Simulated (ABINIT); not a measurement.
# Bands of BP along high-symmetry lines

BP in the cubic space group F4̄3m, a = 4.538 Å. The bands below were taken from a PBE calculation by ABINIT (a plane-wave cutoff of 925 eV). Dots are the computed points. Zero is the top of the valence band.

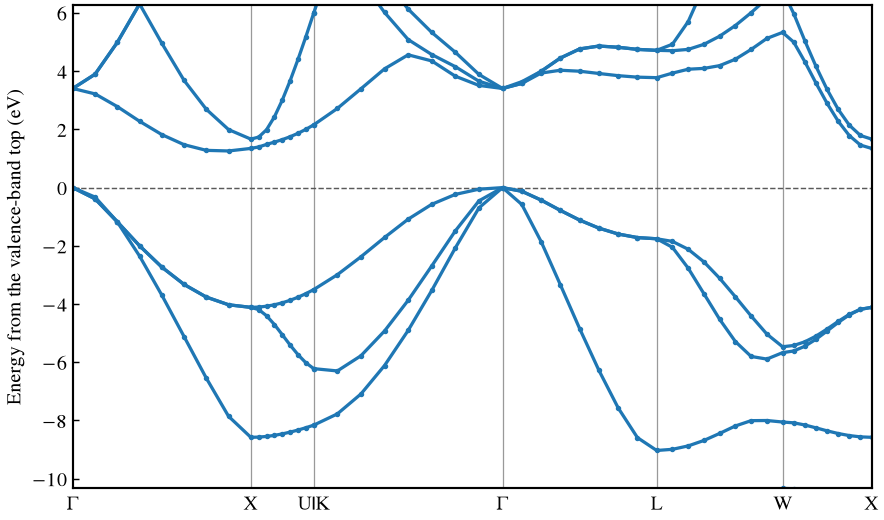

## Questions

1. Where on the path is the highest filled state?
2. Where does the lowest empty state lie?
3. Is the gap on this path direct, and how large is it?

## Answers

1. At Γ.
2. Between X and Γ (about 12 % of the way from X).
3. Indirect, 1.26 eV; the smallest vertical gap is 3.41 eV.

Gaps from PBE tend to fall short of measured ones, often by a third or more.

Wall times in the study that this comes from, which may hold more runs than are used here (ABINIT, PBE, BP, 2 atoms, cutoff 34 Ha), all on 4 MPI ranks of Arm Neoverse V2, shared host:

| run | k-mesh | wall time |
| --- | --- | --- |
| SCF | 8×8×8 | 3.4 s |
| bands | – | 3.2 s |

Each time is that of one step. Some steps read the files of earlier runs, which need not all be listed here.
